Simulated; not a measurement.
# 4-layer SnO: where in the zone the states lie

Four sheets of SnO, cut from the crystal (space group Cmce), with relaxed atoms (a = 3.769 Å in the plane). Each panel shows, at one energy, how strongly the states near the upper side of the sheet fill the zone, whose edge is drawn. Taken from a PBEsol calculation by the program (a plane-wave cutoff of 420 eV and 10 × 10 × 1 k-points). Energies count from the Fermi level.

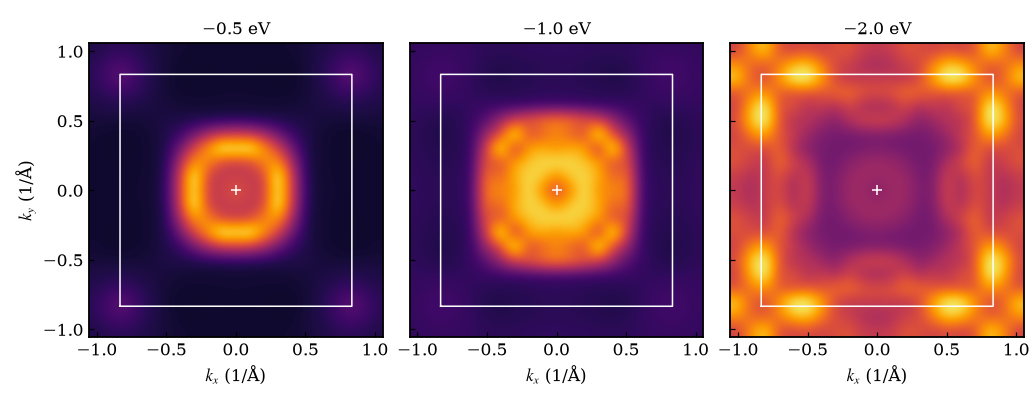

The weight is largest 0.3 1/Å from Γ for −0.5 eV, 0.5 1/Å from Γ for −1.0 eV and 0.9 1/Å from Γ for −2.0 eV.

The maps come from a grid 0.10 1/Å apart, with levels 200 meV wide and colours smoothed between the points, so contours are blurred, and faint weight can be the tail of states at nearby energies. Bright means much weight, and each panel has its own colour scale. Whether SnO takes this crystal structure at room conditions isn't tested here. Spin–orbit coupling is left out.

Wall times of the underlying runs (PBEsol, SnO, 16 atoms, k-mesh 10×10×1, cutoff 420 eV), all on 4 threads of Arm Neoverse V1, shared host:

| run | wall time |
| --- | --- |
| SCF, states at listed k-points and DOS | 64 s |
| SCF and states at listed k-points | 3.6 min |
